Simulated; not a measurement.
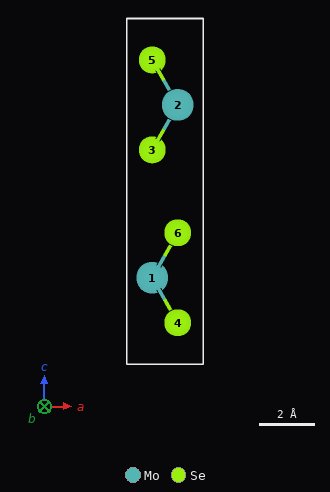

*The structure (ball-and-stick view of the cell of the calculation, along the b axis; atoms are numbered from 1 in the order of the input). An atom can appear more than once, as a periodic image.*

Near neighbours in the periodic cell (some may lie outside the picture): Mo has 6 Se at 2.50 Å; Se has 3 Mo at 2.50 Å.

**Phonon calculation, with input and output: MoSe2**

- system: MoSe2 (P6₃/mmc, 6 atoms in the cell)
- method: DFT, LDA, plane waves, PAW, Ueff = 1 eV on Mo d, no spin polarisation

The structure derives from an entry of the Crystallography Open Database. Figures and captions count atoms from 1; the log counts them from 0 in places.

## Input file
```yaml
crystal:
  lattice:
    - [3.2484086601, 0.0, 0.0]
    - [-1.62420433005, 2.81320442152, 0.0]
    - [0.0, 0.0, 12.74192931116]
  atoms:
    - { symbol: Mo, position: [0.333333333333, 0.666666666667, 0.25] }
    - { symbol: Mo, position: [0.666666666667, 0.333333333333, 0.75] }
    - { symbol: Se, position: [0.333333333333, 0.666666666667, 0.619924630515] }
    - { symbol: Se, position: [0.666666666667, 0.333333333333, 0.119924630515] }
    - { symbol: Se, position: [0.333333333333, 0.666666666667, 0.880075369485] }
    - { symbol: Se, position: [0.666666666667, 0.333333333333, 0.380075369485] }
kpoints:
  mp_grid: { grid: [6, 6, 2] }
scf:
  occupations: { method: fixed }
  convergence: { dr2_threshold: 1.0e-09 }
hamiltonian:
  xc: lda
  pseudopotentials: { kind: paw }
  hubbard: { sites: [{ species: Mo, l: d, u_eff: 1.0 }], double_counting: fll }
phonons:
  supercell: [1, 1, 1]
```

Launch command:
```bash
dft run input.yaml --threads 2 --pin off --max-ram 6144MiB --backend cpu --events-out ev --progress --plain --runs-dir out
```

## Log
```
Mo: projections on atomic orbitals take those of the free atom [Ar 3d10] 4s2 4p6 4d5 5s1, of charge +0.00 (hamiltonian.pseudopotentials.projection_atoms); the dataset's partial waves leave at most 6.0e-6 of an orbital's norm unspanned inside its sphere
Se: projections on atomic orbitals take those of the free atom [Ar] 3d10 4s2 4p4, of charge +0.00 (hamiltonian.pseudopotentials.projection_atoms); the dataset's partial waves leave at most 2.3e-6 of an orbital's norm unspanned inside its sphere
Engine: dft, aarch64-unknown-linux-gnu
Pseudopotentials: kind: paw
Pseudopotential: Mo, paw, valence charge 14, recommended cutoff 420 eV (normal), Mo.paw
Pseudopotential: Se, paw, valence charge 16, recommended cutoff 420 eV (normal), Se.paw
Functional definition: SPW92
  exchange = slater_x
  correlation = pw_c
Crystal: 6 atoms, lattice volume = 116.441 Å³
Basis set: ecut = 420 eV, 2299 PW (Γ)
Bands: 56, of which v1, the nominal top of the filled ones, is band 46 counted from 1 (45 counted from 0)
Symmetry: 24 space group operations
k-points: 14 of 72
Non-local potential: Mo, projectors of the file, l = 0: 3, l = 1: 2, l = 2: 2, l = 3: 1
Non-local potential: Se, projectors of the file, l = 0: 2, l = 1: 2, l = 2: 3, l = 3: 1
PAW form: soft (Blöchl's): semilocal exchange-correlation on the pseudo side does not see the compensation charge
PAW frozen core: Mo, regenerated for the run's functional, and the local potential with it (the file was generated under x = pbe(κ = 0.804, μ = 0.2195149727645171), c = pbe(β = 0.06672455060314922))
PAW frozen core: Se, regenerated for the run's functional, and the local potential with it (the file was generated under x = pbe(κ = 0.804, μ = 0.2195149727645171), c = pbe(β = 0.06672455060314922))
PAW one-centre angular grid: Mo, 590 points (default); XC on 64 Gauss nodes
PAW one-centre angular grid: Se, 590 points (default); XC on 64 Gauss nodes
Initial density: superposition of atomic densities (chi_scale 0.1, normalization cell, long waves of neutral atoms under a Hubbard term (reshape's long-wave potential 0.08 eV rms, cloud 2.74 Å wide))
Initial wavefunctions: pseudopotential atomic-orbital guess
Functional: x = slater, c = lda
SCF iter   1: F=—  HF=-31222.084614 eV  |F-HF|=—  |Δ(HF+E_count)|=         —  Δρ=4.28e-2  dr2=5.03e0  ethr=3.10e-3  ⟨swp⟩=4.9  Hψ=2407  notcnv=0  defer=79
preconditioner: auto → Resta (q_TF=auto, 2.623 Å⁻¹)  ε∞=6.3  [insulator: Δε(μ)=0.728 eV  Ē_g=8.930 eV  n_scr=40 (ndim 8)  ℏωp=20.6 eV  f_vac=0.013  ε∞_Penn≈6.3]
SCF iter   2: F=—  HF=-31221.091226 eV  |F-HF|=—  |Δ(HF+E_count)|=   9.93e-1  Δρ=2.54e-2  dr2=1.43e0  ethr=3.10e-3  ⟨swp⟩=2.0  Hψ=1041  notcnv=0  defer=76
SCF iter   3: F=—  HF=-31220.667372 eV  |F-HF|=—  |Δ(HF+E_count)|=   4.24e-1  Δρ=6.78e-3  dr2=1.45e-1  ethr=1.55e-3  ⟨swp⟩=2.0  Hψ=1023  notcnv=0  defer=67
SCF iter   4: F=—  HF=-31220.649074 eV  |F-HF|=—  |Δ(HF+E_count)|=   1.83e-2  Δρ=3.09e-3  dr2=1.77e-2  ethr=1.57e-4  ⟨swp⟩=2.0  Hψ=967  notcnv=0  defer=106
SCF iter   5: F=—  HF=-31220.646470 eV  |F-HF|=—  |Δ(HF+E_count)|=   2.60e-3  Δρ=7.08e-4  dr2=1.05e-3  ethr=1.93e-5  ⟨swp⟩=2.0  Hψ=907  notcnv=0  defer=109
SCF iter   6: F=—  HF=-31220.646418 eV  |F-HF|=—  |Δ(HF+E_count)|=   5.17e-5  Δρ=1.97e-4  dr2=6.90e-5  ethr=1.14e-6  ⟨swp⟩=2.0  Hψ=936  notcnv=0  defer=82
SCF iter   7: F=—  HF=-31220.646430 eV  |F-HF|=—  |Δ(HF+E_count)|=   1.22e-5  Δρ=4.45e-5  dr2=2.73e-6  ethr=7.50e-8  ⟨swp⟩=2.9  Hψ=1359  notcnv=0  defer=31
SCF iter   8: F=—  HF=-31220.646430 eV  |F-HF|=—  |Δ(HF+E_count)|=   1.78e-7  Δρ=1.66e-5  dr2=3.28e-7  ethr=2.97e-9  ⟨swp⟩=2.0  Hψ=1374  notcnv=0  defer=30
SCF iter   9: F=—  HF=-31220.646430 eV  |F-HF|=—  |Δ(HF+E_count)|=   5.34e-8  Δρ=4.42e-6  dr2=2.45e-8  ethr=3.56e-10  ⟨swp⟩=2.0  Hψ=1368  notcnv=0  defer=30
SCF iter  10: F=—  HF=-31220.646430 eV  |F-HF|=—  |Δ(HF+E_count)|=   1.48e-8  Δρ=8.09e-7  dr2=8.62e-10  ethr=2.66e-11  ⟨swp⟩=2.0  Hψ=937  notcnv=0  defer=30
SCF iter  11: F=-31220.646430 eV  HF=-31220.646430 eV  |F-HF|=2.55e-11  |Δ(HF+E_count)|=  4.37e-11  Δρ=1.38e-7  dr2=4.07e-11  ethr=1.00e-12  ⟨swp⟩=9.9  Hψ=4134  notcnv=0
SCF 1 converged in 11 iterations: F = -31220.646430 eV  dr2 = 4.07e-11
  greatest PAW one-centre occupation: 1.000 electrons in one spin orbital (limit 2), on the Se atom at site 4 (counted from 0), in its partial waves of l = 2
Symmetry: 1 space group operations
k-points: 40 of 72 (time reversal used)
Initial density: handed on by an earlier stage of this run
Initial wavefunctions: those handed on with the density
iter 1 solved again at ethr=7.09e-8 eV; its pass at ethr=3.10e-3 eV (dr2=6.52e-5 eV) is discarded
SCF iter   1: F=—  HF=-31220.646367 eV  |F-HF|=—  |Δ(HF+E_count)|=         —  Δρ=1.52e-4  dr2=5.49e-5  ethr=7.09e-8  ⟨swp⟩=3.0  Hψ=7507  notcnv=0  defer=299
preconditioner: auto → Resta (q_TF=auto, 2.623 Å⁻¹)  ε∞=6.5  [insulator: Δε(μ)=0.776 eV  Ē_g=8.781 eV  n_scr=40 (ndim 8)  ℏωp=20.6 eV  f_vac=0.027  ε∞_Penn≈6.5]
SCF iter   2: F=—  HF=-31220.646362 eV  |F-HF|=—  |Δ(HF+E_count)|=   5.11e-6  Δρ=7.70e-5  dr2=4.83e-6  ethr=5.97e-8  ⟨swp⟩=2.0  Hψ=2344  notcnv=0  defer=107
SCF iter   3: F=—  HF=-31220.646363 eV  |F-HF|=—  |Δ(HF+E_count)|=   8.86e-7  Δρ=4.16e-5  dr2=1.18e-6  ethr=5.26e-9  ⟨swp⟩=2.2  Hψ=3242  notcnv=0  defer=82
SCF iter   4: F=—  HF=-31220.646363 eV  |F-HF|=—  |Δ(HF+E_count)|=   2.00e-7  Δρ=5.45e-6  dr2=3.60e-8  ethr=1.28e-9  ⟨swp⟩=2.3  Hψ=3196  notcnv=0  defer=82
SCF iter   5: F=—  HF=-31220.646363 eV  |F-HF|=—  |Δ(HF+E_count)|=   7.18e-9  Δρ=1.96e-6  dr2=3.90e-9  ethr=3.91e-11  ⟨swp⟩=2.0  Hψ=3911  notcnv=0  defer=82
SCF iter   6: F=—  HF=-31220.646363 eV  |F-HF|=—  |Δ(HF+E_count)|=  1.56e-10  Δρ=6.81e-7  dr2=7.75e-10  ethr=4.24e-12  ⟨swp⟩=2.0  Hψ=3914  notcnv=0  defer=82
SCF iter   7: F=—  HF=-31220.646363 eV  |F-HF|=—  |Δ(HF+E_count)|=  2.91e-11  Δρ=3.65e-7  dr2=3.28e-10  ethr=1.00e-12  ⟨swp⟩=2.0  Hψ=3862  notcnv=0  defer=82
SCF iter   8: F=—  HF=-31220.646363 eV  |F-HF|=—  |Δ(HF+E_count)|=  1.09e-11  Δρ=1.18e-7  dr2=2.58e-11  ethr=1.00e-12  ⟨swp⟩=1.2  Hψ=2168  notcnv=0  defer=82
SCF iter   9: F=-31220.646363 eV  HF=-31220.646363 eV  |F-HF|=1.09e-11  |Δ(HF+E_count)|=  3.64e-12  Δρ=5.66e-8  dr2=5.42e-12  ethr=1.00e-12  ⟨swp⟩=5.1  Hψ=9653  notcnv=0
SCF 2 converged in 9 iterations: F = -31220.646363 eV  dr2 = 5.42e-12
  greatest PAW one-centre occupation: 1.000 electrons in one spin orbital (limit 2), on the Se atom at site 5 (counted from 0), in its partial waves of l = 2
Symmetry: 2 space group operations
k-points: 26 of 72 (time reversal used)
iter 1 solved again at ethr=8.29e-9 eV; its pass at ethr=3.10e-3 eV (dr2=7.62e-6 eV) is discarded
SCF iter   1: F=—  HF=-31220.646406 eV  |F-HF|=—  |Δ(HF+E_count)|=         —  Δρ=7.86e-5  dr2=7.49e-6  ethr=8.29e-9  ⟨swp⟩=2.2  Hψ=5158  notcnv=0  defer=54
preconditioner: auto → Resta (q_TF=auto, 2.623 Å⁻¹)  ε∞=6.5  [insulator: Δε(μ)=0.777 eV  Ē_g=8.783 eV  n_scr=40 (ndim 8)  ℏωp=20.6 eV  f_vac=0.027  ε∞_Penn≈6.5]
SCF iter   2: F=—  HF=-31220.646405 eV  |F-HF|=—  |Δ(HF+E_count)|=   1.26e-6  Δρ=4.22e-5  dr2=1.61e-6  ethr=8.14e-9  ⟨swp⟩=2.0  Hψ=1531  notcnv=0  defer=54
SCF iter   3: F=—  HF=-31220.646405 eV  |F-HF|=—  |Δ(HF+E_count)|=   3.24e-7  Δρ=1.76e-5  dr2=4.08e-7  ethr=1.75e-9  ⟨swp⟩=2.2  Hψ=1912  notcnv=0  defer=54
SCF iter   4: F=—  HF=-31220.646405 eV  |F-HF|=—  |Δ(HF+E_count)|=   7.11e-8  Δρ=3.90e-6  dr2=4.18e-8  ethr=4.43e-10  ⟨swp⟩=2.3  Hψ=2428  notcnv=0  defer=54
SCF iter   5: F=—  HF=-31220.646405 eV  |F-HF|=—  |Δ(HF+E_count)|=   6.36e-9  Δρ=2.31e-6  dr2=1.53e-8  ethr=4.54e-11  ⟨swp⟩=2.0  Hψ=2535  notcnv=0  defer=54
SCF iter   6: F=—  HF=-31220.646405 eV  |F-HF|=—  |Δ(HF+E_count)|=   2.38e-9  Δρ=6.20e-7  dr2=1.38e-9  ethr=1.66e-11  ⟨swp⟩=2.1  Hψ=1749  notcnv=0  defer=54
SCF iter   7: F=—  HF=-31220.646405 eV  |F-HF|=—  |Δ(HF+E_count)|=  3.13e-10  Δρ=2.92e-7  dr2=2.26e-10  ethr=1.50e-12  ⟨swp⟩=2.0  Hψ=2497  notcnv=0  defer=54
SCF iter   8: F=—  HF=-31220.646405 eV  |F-HF|=—  |Δ(HF+E_count)|=  3.64e-11  Δρ=1.38e-7  dr2=5.41e-11  ethr=1.00e-12  ⟨swp⟩=1.1  Hψ=1406  notcnv=0  defer=54
SCF iter   9: F=-31220.646405 eV  HF=-31220.646405 eV  |F-HF|=1.09e-11  |Δ(HF+E_count)|=  1.09e-11  Δρ=5.20e-8  dr2=6.06e-12  ethr=1.00e-12  ⟨swp⟩=4.4  Hψ=6495  notcnv=0
SCF 3 converged in 9 iterations: F = -31220.646405 eV  dr2 = 6.06e-12
  greatest PAW one-centre occupation: 1.000 electrons in one spin orbital (limit 2), on the Se atom at site 2 (counted from 0), in its partial waves of l = 2
iter 1 solved again at ethr=1.00e-12 eV; its pass at ethr=3.10e-3 eV (dr2=4.19e-10 eV) is discarded
SCF iter   1: F=—  HF=-31220.646386 eV  |F-HF|=—  |Δ(HF+E_count)|=         —  Δρ=7.24e-7  dr2=3.17e-10  ethr=1.00e-12  ⟨swp⟩=3.1  Hψ=6221  notcnv=0  defer=54
preconditioner: auto → Resta (q_TF=auto, 2.623 Å⁻¹)  ε∞=6.5  [insulator: Δε(μ)=0.776 eV  Ē_g=8.780 eV  n_scr=40 (ndim 8)  ℏωp=20.6 eV  f_vac=0.027  ε∞_Penn≈6.5]
SCF iter   2: F=—  HF=-31220.646386 eV  |F-HF|=—  |Δ(HF+E_count)|=  2.18e-11  Δρ=3.97e-7  dr2=9.95e-11  ethr=1.00e-12  ⟨swp⟩=1.0  Hψ=1402  notcnv=0  defer=54
SCF iter   3: F=—  HF=-31220.646386 eV  |F-HF|=—  |Δ(HF+E_count)|=  7.28e-12  Δρ=1.29e-7  dr2=5.79e-11  ethr=1.00e-12  ⟨swp⟩=1.0  Hψ=1402  notcnv=0  defer=54
SCF iter   4: F=-31220.646386 eV  HF=-31220.646386 eV  |F-HF|=1.82e-11  |Δ(HF+E_count)|=  7.28e-12  Δρ=4.32e-8  dr2=2.64e-12  ethr=1.00e-12  ⟨swp⟩=4.3  Hψ=6365  notcnv=0
SCF 4 converged in 4 iterations: F = -31220.646386 eV  dr2 = 2.64e-12
SCF converged after 11 iterations
Free energy (F): -31220.646430 eV
Harris-Foulkes:  -31220.646430 eV  (|F-HF|=2.55e-11)
Internal energy: -31220.646430 eV  (E = F + TS)
E sigma→0 (E₀):  -31220.646430 eV
Fermi energy:    12.801197 eV
--- Per-component energies (eV) ---
  E_band       = -1600.546818
  E_kinetic    = 1367.202600
  E_local      = -11549.017684  (includes V_loc(G=0)·N_el)
  E_nonlocal   = -2059.065615
  E_hartree    = 5469.958512
  E_xc         = -783.628041
  E_vxc        = -857.009071  (∫ρ·V_xc dr)
  E_hubbard    = 2.478390  (on-site DFT+U / exact-exchange correction)
  E_vhub       = -0.365936  (the Hubbard potential's part of the band-sum identity)
  E_paw        = -13487.528516  (= ΣΔE_a)
  E_vpaw       = 557.793977  (= ΣTr[D̂ρ^β])
  E_aug_tail   = -0.002414  (compensation charges beyond the density's cutoff)
  E_ewald      = -10190.858743
  E_core_change = 9.815082  (= ΣΔE_core)
  E_smearing   = -0.000000  (= −TS)
  E_closure    = 0.000000  (closes the sum)
  Σ components = -31220.646430   (vs F -31220.646430, Δ=0.00e0)
--- Forces (eV/Å), atoms counted from 1 ---
  atom   1  Mo     0.00000000    -0.00000000     0.00000000
  atom   2  Mo     0.00000000     0.00000000     0.00000000
  atom   3  Se     0.00000000     0.00000000     0.00666374
  atom   4  Se     0.00000000    -0.00000000     0.00666374
  atom   5  Se    -0.00000000     0.00000000    -0.00666374
  atom   6  Se     0.00000000    -0.00000000    -0.00666374
  max |Σ_I F_I| component: 1.27e-17 eV/Å
--- Band table (eV; the first three rows and the last of 14) ---
  k-point 0: bands = ["-48.1677", "-48.1677", "-35.1217", "-35.1217", "-35.1217", "-35.1217", "-35.1213", "-35.1213", "-35.1212", "-35.1212", "-35.0866", "-35.0866", "-35.0863", "-35.0863", "-35.0856", "-35.0856", "-35.0852", "-35.0852", "-35.0729", "-35.0726", "-35.0706", "-35.0702", "-22.4263", "-22.4263", "-22.1833", "-22.1833", "-22.1833", "-22.1833", "-2.2701", "-1.9254", "-1.3009", "-0.7834", "6.0987", "7.3619", "9.2123", "10.2124", "10.2124", "10.2298", "10.2298", "11.2754", "11.2754", "11.3302", "11.3302", "11.5309", "12.0924", "12.8012", "15.4008", "15.4008", "15.4789", "15.4789", "15.5669", "15.5669", "15.8043", "15.8043", "18.2263", "18.7184"]
  k-point 1: bands = ["-48.1677", "-48.1677", "-35.1217", "-35.1217", "-35.1217", "-35.1217", "-35.1213", "-35.1213", "-35.1213", "-35.1213", "-35.0865", "-35.0865", "-35.0865", "-35.0865", "-35.0853", "-35.0853", "-35.0853", "-35.0853", "-35.0728", "-35.0728", "-35.0704", "-35.0704", "-22.4263", "-22.4263", "-22.1833", "-22.1833", "-22.1833", "-22.1833", "-2.1355", "-2.1355", "-1.0071", "-1.0071", "6.5982", "6.5982", "10.2209", "10.2209", "10.2209", "10.2209", "10.3166", "10.3166", "11.3029", "11.3029", "11.3029", "11.3029", "12.6249", "12.6249", "15.4185", "15.4185", "15.4185", "15.4185", "15.7065", "15.7065", "15.7065", "15.7065", "18.5094", "18.5094"]
  k-point 2: bands = ["-48.1604", "-48.1604", "-35.1215", "-35.1214", "-35.1214", "-35.1214", "-35.1204", "-35.1203", "-35.1200", "-35.1200", "-35.0869", "-35.0868", "-35.0864", "-35.0864", "-35.0862", "-35.0859", "-35.0857", "-35.0853", "-35.0723", "-35.0720", "-35.0699", "-35.0696", "-22.4087", "-22.4086", "-22.2625", "-22.2624", "-22.2012", "-22.2012", "-1.8709", "-1.5373", "-1.0612", "-0.5951", "6.5634", "7.8018", "8.8067", "9.2973", "9.3843", "10.0585", "10.5927", "10.6395", "10.7008", "10.7789", "11.1456", "11.5856", "12.0701", "12.1221", "14.4102", "14.8061", "15.0049", "15.0062", "15.2122", "15.3171", "15.8113", "16.0530", "19.6897", "20.2448"]
  k-point 13: bands = ["-48.1350", "-48.1350", "-35.1194", "-35.1194", "-35.1184", "-35.1184", "-35.1182", "-35.1182", "-35.1179", "-35.1179", "-35.0884", "-35.0884", "-35.0875", "-35.0875", "-35.0867", "-35.0867", "-35.0859", "-35.0859", "-35.0701", "-35.0701", "-35.0674", "-35.0674", "-22.4187", "-22.4187", "-22.3788", "-22.3788", "-22.3467", "-22.3467", "0.1248", "0.1248", "0.1696", "0.1696", "7.1088", "7.1088", "7.6172", "7.6172", "8.2543", "8.2543", "8.6098", "8.6098", "9.6218", "9.6218", "10.1911", "10.1911", "12.3463", "12.3463", "13.9906", "13.9906", "14.9093", "14.9093", "15.6286", "15.6286", "16.8920", "16.8920", "19.2010", "19.2010"]
Occupation matrices written to [file]
--- Phonons: 3 displaced members + reference (amplitude 0.0025 Å, Σ member SCF iterations 22) ---
  symmetry images taken by loose's conditions (phonons.symmetry_images: auto; settled by the asymmetry read); asymmetry of the core-correction force 1.3e-8 eV/Å at the most on a site, 6.6e-8 eV/Å summed over every site of the supercell
  ASR residual: 3.662e-4 → 0.000e0 eV/Å²; symmetrization residual: 6.357e-5 eV/Å²
  largest component of a force at the reference: 6.7e-3 eV/Å
  ASR residual per site (eV/Å²): 3.66e-4 3.66e-4 8.51e-6 8.51e-6 8.51e-6 8.51e-6
  Γ frequencies (cm⁻¹): 0.00 0.00 0.00 28.62 28.62 44.30 169.03 169.03 170.81 170.81 243.50 246.65 287.86 287.86 288.01 288.01 352.75 356.22
  density of states and harmonic sums: on the 22×22×5 q-mesh, interpolated from the force constants of a 1×1×1 supercell (no non-analytic term)
  largest difference from the sums on the solved wave vectors: F 1.43e-1 eV, S 4.01e-4 and C_V 2.58e-4 eV/K
  zero-point energy: 0.226400 eV/cell   skipped modes (ω ≤ 0): 3   left out of the sums: 6.89e-5 of the cell's modes: C_V's classical limit lies that fraction below 3 k_B per atom; for a crystal, a wire or a layer, F and S can be off by more, and a phonons.interpolated_qmesh denser along its periods is the remedy for the sampling
```

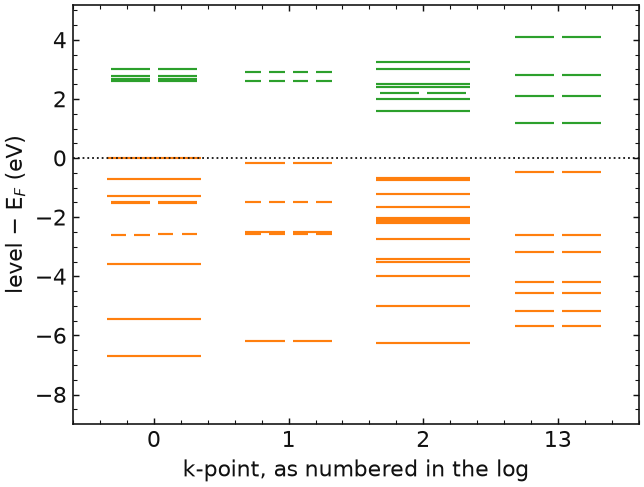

*Kohn–Sham levels near the Fermi level (dotted) at the few k-points that the log prints; levels within 0.02 eV of each other stand side by side.*

Among these points the highest filled and lowest empty levels are 1.19 eV apart; the gap on the full mesh, 0.78 eV, has an edge at a point that isn't printed.

## Summary

| quantity | value |
| --- | --- |
| outcome | converged |
| space group (tolerance 0.01 Å) | P6₃/mmc (194) |
| electrons treated | 92 |
| free energy | −31220.6464 eV |
| Fermi energy | 12.801 eV |
| gap on the k-point mesh | 0.78 eV |
| largest force (length of the vector) | 0.007 eV/Å |
| hardware | 2 threads of Arm Neoverse V2, 24 GiB of memory available, shared host |
| wall time | 29 s (CPU time 58 s) |
| peak memory | 0.59 GiB |

## Notes

Settings chosen away from the usual ones: hamiltonian.hubbard = {"sites": [{"species": "Mo", "l": "d", "u_eff": 1.0}], "double_counting": "fll"}, scf.convergence.dr2_threshold = 1e-09.
